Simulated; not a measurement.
# Ta: what Al Kα photoemission sees of the valence band

Ta, cubic, space group Im3̄m (No. 229), a = 3.303 Å. Calculated with the PBE functional (a plane-wave cutoff of 420 eV and 16 × 16 × 16 k-points); the density of states was taken on 24 × 24 × 24 k-points. Each shell's density of states is weighted with its atomic cross section and its angular factor (unpolarised light, analyser at 45°) and broadened (Gaussian of 0.3 eV, Lorentzian of 0.2 eV growing by 0.05 eV per eV of depth).

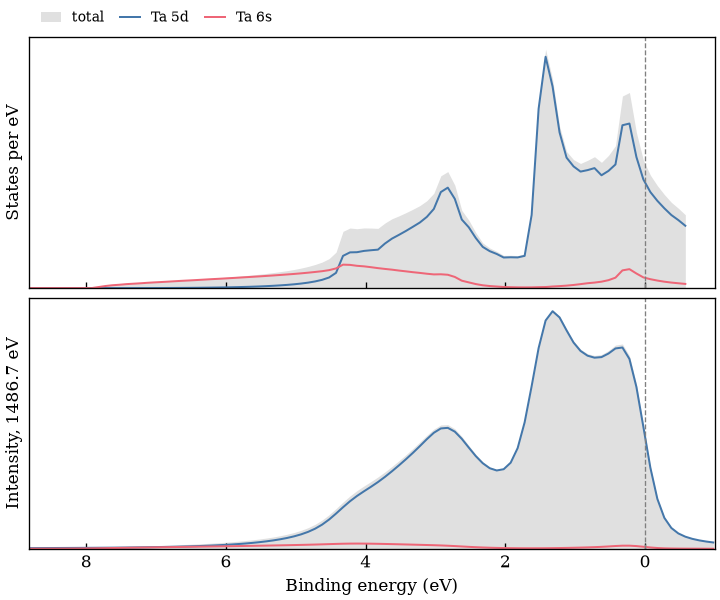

Of the filled states in the plot 81 % are Ta 5d, but they give 97 % of the intensity that these states yield at 1486.7 eV, since their cross section per electron is the larger one. In the plot the spectrum peaks at 0.3 eV (Ta 5d, 98 %), 1.3 eV (Ta 5d, 100 %) and 2.8 eV (Ta 5d, 97 %).

Kohn–Sham levels stand in for ionisation energies here, which is an approximation. Spin–orbit coupling is left out; with Ta it would split and shift some states.

The run (SCF, fields at the nuclei and DOS, PBE, Ta, 1 atom, k-mesh 16×16×16, cutoff 420 eV, dense mesh 24×24×24) took 2.6 s on 4 threads of Arm Neoverse V2, shared host.
